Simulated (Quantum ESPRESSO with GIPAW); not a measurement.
# Chemical-shift anisotropy of ¹⁵N in BN

BN, hexagonal, space group P6₃/mmc (No. 194). The magnetic shielding tensors come from a GIPAW calculation (PBE, Quantum ESPRESSO), with the atoms as given. The plot shows what the N site would give in a powder that doesn't spin, from the shielding tensor alone; couplings to other nuclei are left out, and 4.0 ppm of broadening is added. No reference line is used, so all values count from the isotropic shift.

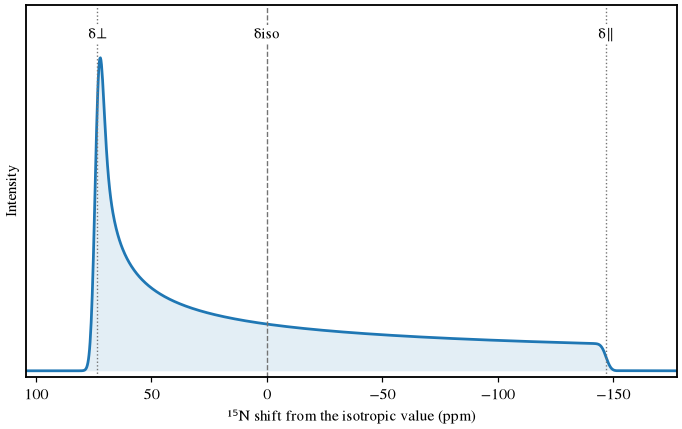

Each N atom has three B at 1.44 Å. Two of the three principal shifts coincide, so the pattern has one high edge at δ⊥ = 73.5 ppm, where the field lies across the unique axis, and runs out at δ∥ = −147.0 ppm, where it lies along it. Far more crystallites have the axis across the field than along it, which is why the edge at δ⊥ is the high one. The span is 220.5 ppm. Fast spinning at the magic angle would gather all this into one line at zero, the mean of the three. The most shielded direction (δ₃₃) stands at right angles to the plane of the three B neighbours.

Measured cost of this study's runs, whether or not they are used above (PBE, BN, 4 atoms, k-mesh 10×10×4, cutoff 55 Ry), all on 1 thread of Intel Xeon at 2.80GHz (Skylake/Cascade Lake), shared host:

| program | run | wall time |
| --- | --- | --- |
| Quantum ESPRESSO's pw.x | SCF | 39 s |
| Quantum ESPRESSO's gipaw.x | NMR shieldings | 4.4 min |

Each time is that of one step. Some steps read the files of earlier runs, which need not all be listed here.

[This study's Quantum ESPRESSO runs used a patched development version (8.0dev).]
